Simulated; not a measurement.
# AsBr− (doublet): from Hartree-Fock to the top rungs at distance As1–Br2 = 8.233 Å, aug-cc-pVDZ, part 2 of 2

Gaussian basis; aug-cc-pVDZ, core rule «outside noble gas», up to 28 orbitals frozen.

## (11) CASSCF and MRCISD+Q, 13 electrons in 8 orbitals

in.yaml reads:

```yaml
crystal:
  periodic: [false, false, false]
  atoms:
    - {symbol: As, position_ang: [0.000000, 0.000000, 0.000000]}
    - {symbol: Br, position_ang: [0.000000, 0.000000, 8.233000]}
basis:
  gaussian: {orbitals: aug-cc-pVDZ}
total_charge: -1
magnetization: {spin_polarized: false, initial_magnetization: 1}
correlation: {method: fic_mrcisd_q, electrons: outside_noble_gas, active_space: {window: {electrons: 13, orbitals: 8}, shells: [{species: As, l: s, shell: 4}, {species: As, l: p, shell: 4}, {species: Br, l: s, shell: 4}, {species: Br, l: p, shell: 4}]}}
```

Run with:

```bash
$ dft run in.yaml --threads 1 --pin off --events-out ev --progress --plain --max-ram 2393MiB
```

The program printed, cut to the lines that bear on the results:

```text
Functional definition: HF
  name "HF"
  cite "Fock, Z. Phys. 61, 126 (1930) doi:10.1007/BF01340294"
  parent pbe
[...]
1208 factors; integrals over basis functions are off by at most 1.2e-7 eV
[...]
mean field -130792.72339072 eV, -4806.5439301170 hartree, gradient 6.5e-6 eV, S^2 0.750000; 15 other end points of the search recorded, 0 dependent functions left out
reference -130792.72339072 eV, -4806.5439301170 hartree; 35, 34 occupied and 37, 38 virtual orbitals, 1208 factors
state -130793.26941046 eV, -4806.5639959723 hartree
contracted CI cycle   1: correlation 0.00000000 eV, 0.0000000000 hartree, residual 1.75e1 eV
contracted CI cycle   2: correlation -5.38024036 eV, -0.1977201864 hartree, residual 2.28e0 eV
contracted CI cycle   3: correlation -5.49468660 eV, -0.2019260083 hartree, residual 4.37e-1 eV
contracted CI cycle   4: correlation -5.49910404 eV, -0.2020883460 hartree, residual 8.83e-2 eV
contracted CI cycle   5: correlation -5.49927430 eV, -0.2020946028 hartree, residual 1.94e-2 eV
contracted CI cycle   6: correlation -5.49928340 eV, -0.2020949374 hartree, residual 4.41e-3 eV
contracted CI cycle   7: correlation -5.49928390 eV, -0.2020949558 hartree, residual 8.48e-4 eV
contracted CI cycle   8: correlation -5.49928392 eV, -0.2020949564 hartree, residual 1.86e-4 eV
state -130793.26941046 eV, -4806.5639959723 hartree; corrected -130799.38390662 eV, -4806.7886995616 hartree
Total energy: -130799.38390662 eV, -4806.7886995616 hartree
Checks for a lower state left out: starts, orbital_swaps
```

Wall time 12 s (1 thread of AMD EPYC 9R45, shared host).

From the report: 48 determinants; active occupations 2.00, 2.00, 2.00, 2.00, 2.00, 1.00, 1.00, 1.00.

## (12) CASSCF and MRCISD+Q(relaxed), 13 electrons in 8 orbitals

in.yaml reads:

```yaml
crystal:
  periodic: [false, false, false]
  atoms:
    - {symbol: As, position_ang: [0.000000, 0.000000, 0.000000]}
    - {symbol: Br, position_ang: [0.000000, 0.000000, 8.233000]}
basis:
  gaussian: {orbitals: aug-cc-pVDZ}
total_charge: -1
magnetization: {spin_polarized: false, initial_magnetization: 1}
correlation: {method: fic_mrcisd_q_relaxed, electrons: outside_noble_gas, active_space: {window: {electrons: 13, orbitals: 8}, shells: [{species: As, l: s, shell: 4}, {species: As, l: p, shell: 4}, {species: Br, l: s, shell: 4}, {species: Br, l: p, shell: 4}]}}
```

Launched as before.

The program printed, cut to the lines that bear on the results:

```text
Functional definition: HF
  name "HF"
  cite "Fock, Z. Phys. 61, 126 (1930) doi:10.1007/BF01340294"
  parent pbe
[...]
1208 factors; integrals over basis functions are off by at most 1.2e-7 eV
[...]
mean field -130792.72339072 eV, -4806.5439301170 hartree, gradient 6.5e-6 eV, S^2 0.750000; 15 other end points of the search recorded, 0 dependent functions left out
reference -130792.72339072 eV, -4806.5439301170 hartree; 35, 34 occupied and 37, 38 virtual orbitals, 1208 factors
state -130793.26941046 eV, -4806.5639959723 hartree
contracted CI cycle   1: correlation -0.00000000 eV, -0.0000000000 hartree, residual 1.75e1 eV
contracted CI cycle   2: correlation -5.38024036 eV, -0.1977201864 hartree, residual 2.28e0 eV
contracted CI cycle   3: correlation -5.49468442 eV, -0.2019259279 hartree, residual 4.37e-1 eV
contracted CI cycle   4: correlation -5.49910204 eV, -0.2020882724 hartree, residual 8.90e-2 eV
contracted CI cycle   5: correlation -5.49927306 eV, -0.2020945573 hartree, residual 2.25e-2 eV
contracted CI cycle   6: correlation -5.49928576 eV, -0.2020950241 hartree, residual 7.46e-3 eV
contracted CI cycle   7: correlation -5.49928712 eV, -0.2020950741 hartree, residual 2.30e-3 eV
contracted CI cycle   8: correlation -5.49928726 eV, -0.2020950792 hartree, residual 5.36e-4 eV
state -130793.26941046 eV, -4806.5639959723 hartree; corrected -130799.38390862 eV, -4806.7886996349 hartree
Total energy: -130799.38390862 eV, -4806.7886996349 hartree
Checks for a lower state left out: starts, orbital_swaps
```

It took 13 s on 1 thread of AMD EPYC 9R45, shared host.

From the report: 48 determinants; active occupations 2.00, 2.00, 2.00, 2.00, 2.00, 1.00, 1.00, 1.00.

## (13) CASSCF and NEVPT2, 13 electrons in 8 orbitals

in.yaml reads:

```yaml
crystal:
  periodic: [false, false, false]
  atoms:
    - {symbol: As, position_ang: [0.000000, 0.000000, 0.000000]}
    - {symbol: Br, position_ang: [0.000000, 0.000000, 8.233000]}
basis:
  gaussian: {orbitals: aug-cc-pVDZ}
total_charge: -1
magnetization: {spin_polarized: false, initial_magnetization: 1}
correlation: {method: sc_nevpt2, electrons: outside_noble_gas, active_space: {window: {electrons: 13, orbitals: 8}, shells: [{species: As, l: s, shell: 4}, {species: As, l: p, shell: 4}, {species: Br, l: s, shell: 4}, {species: Br, l: p, shell: 4}]}}
```

The command is unchanged.

The program printed, cut to the lines that bear on the results:

```text
Functional definition: HF
  name "HF"
  cite "Fock, Z. Phys. 61, 126 (1930) doi:10.1007/BF01340294"
  parent pbe
[...]
1208 factors; integrals over basis functions are off by at most 1.2e-7 eV
[...]
mean field -130792.72339072 eV, -4806.5439301170 hartree, gradient 6.5e-6 eV, S^2 0.750000; 15 other end points of the search recorded, 0 dependent functions left out
reference -130792.72339072 eV, -4806.5439301170 hartree; 35, 34 occupied and 37, 38 virtual orbitals, 1208 factors
state -130793.26941046 eV, -4806.5639959723 hartree
state -130793.26941046 eV, -4806.5639959723 hartree; corrected -130797.86475567 eV, -4806.7328717937 hartree
Total energy: -130797.86475567 eV, -4806.7328717937 hartree
Checks for a lower state left out: starts, orbital_swaps
```

Run time: 11 s. Hardware: 1 thread of AMD EPYC 9R45, shared host.

From the report: 48 determinants; active occupations 2.00, 2.00, 2.00, 2.00, 2.00, 1.00, 1.00, 1.00.

## (14) Natural occupations

Natural occupations of the CASSCF valence state about the gap (report; correlated orbitals 4 to 8): 2.000, 2.000, 1.000, 1.000, 1.000. The count of effectively unpaired electrons, Σ n²(2 − n)², is 3.00; a single determinant of this spin has 1.

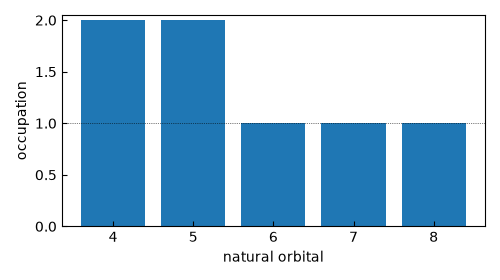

Natural occupations of the CASSCF valence state.

## (15) All levels against the top one

No level here is safe as a reference; RCCSDT(Q) serves as a yardstick only. Rows without a time come out of other runs: HF, MP2 and CCSD of CCSD(T), CCSDT of CCSDT(Q), CASSCF and MRCISD of the multireference runs.

```
                   method  energy from the lowest RHF (meV)  from RCCSDT(Q) (meV)     time
                      RHF                               0.0               +6701.7         
                      UHF                           -1501.5               +5200.2         
                     RMP2                           -5355.3               +1346.4         
                     UMP2                           -6374.4                +327.3         
                     CISD                           -5640.5               +1061.2     13 s
                    RCCSD                           -6330.2                +371.5         
                    UCCSD                           -7458.9                -757.2         
                 RCCSD(T)                           -6547.6                +154.1     44 s
                 UCCSD(T)                           -7826.2               -1124.5     81 s
                  BCCD(T)                           -6544.6                +157.1     47 s
                   RCCSDT                           -6691.0                 +10.7         
                   UCCSDT                           -6691.4                 +10.3         
                RCCSDT(Q)                           -6701.7                     0  3.1 min
                UCCSDT(Q)                           -6707.5                  -5.8  6.9 min
              CASSCF pair                            -546.2               +6155.5         
              NEVPT2 pair                           -5922.1                +779.6     36 s
              MRCISD pair                           -6044.9                +656.8         
            MRCISD+Q pair                           -6659.9                 +41.8     38 s
           CASSCF valence                            -546.0               +6155.7         
           NEVPT2 valence                           -5141.4               +1560.3     11 s
           MRCISD valence                           -6045.3                +656.4         
         MRCISD+Q valence                           -6660.5                 +41.2     12 s
MRCISD+Q(relaxed) valence                           -6660.5                 +41.2     13 s
```

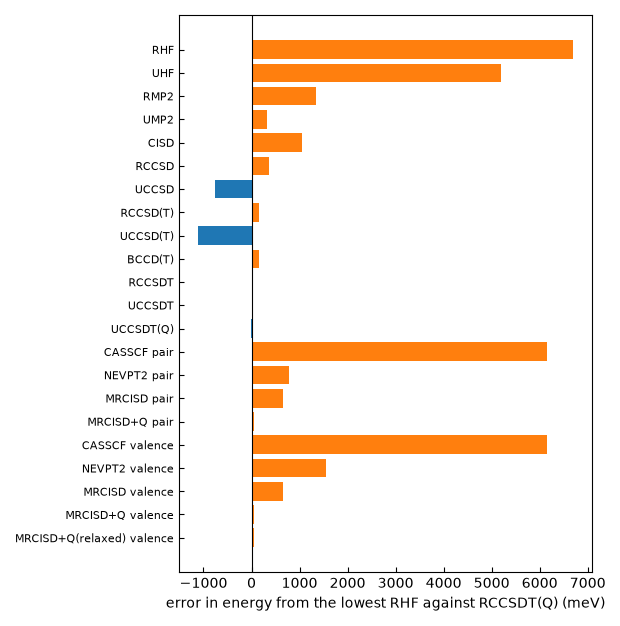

Error of each method against RCCSDT(Q).

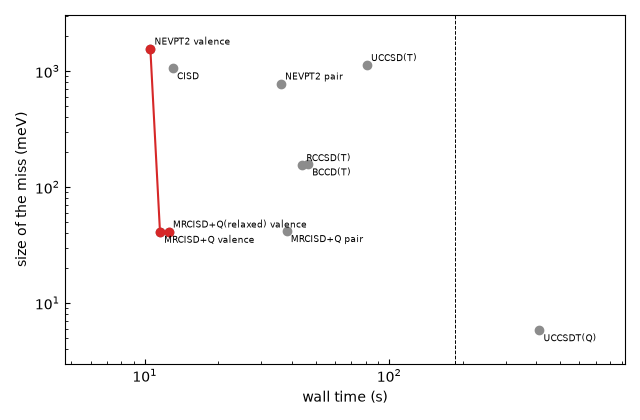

Accuracy for the time spent; red marks the levels that beat every quicker one drawn (of those quicker than the yardstick), and the dashed line is the time of RCCSDT(Q). Times are from a shared host.

The program flags UCCSD(T), RCCSDT(Q), UCCSDT(Q) as in doubt (see the logs), so the zero of the table is itself unsure.

## (16) What came out

This closing draws on all 2 parts.

```
                      quantity        value
RCCSDT(Q) below the RHF energy   -6.7017 eV
           RMP2 from RCCSDT(Q)  +1346.4 meV
           UMP2 from RCCSDT(Q)   +327.3 meV
          RCCSD from RCCSDT(Q)   +371.5 meV
       RCCSD(T) from RCCSDT(Q)   +154.1 meV
       UCCSD(T) from RCCSDT(Q)  -1124.5 meV
      UCCSDT(Q) from RCCSDT(Q)     -5.8 meV
    NEVPT2 pair from RCCSDT(Q)   +779.6 meV
  MRCISD+Q pair from RCCSDT(Q)    +41.8 meV
 NEVPT2 valence from RCCSDT(Q)  +1560.3 meV
                 T1 diagnostic        0.013
effectively unpaired electrons         3.00
```

In words: RCCSD(T) lands +154.1 meV from the yardstick (2.3 % of the correlation energy). CCSD(T) misses by +154.1 meV on the restricted determinant and by -1124.5 meV on the unrestricted one; the two need not hold the same state or core. The occupations show strong static correlation (3.0 unpaired electrons where one determinant has 1). Warnings: spin contamination.
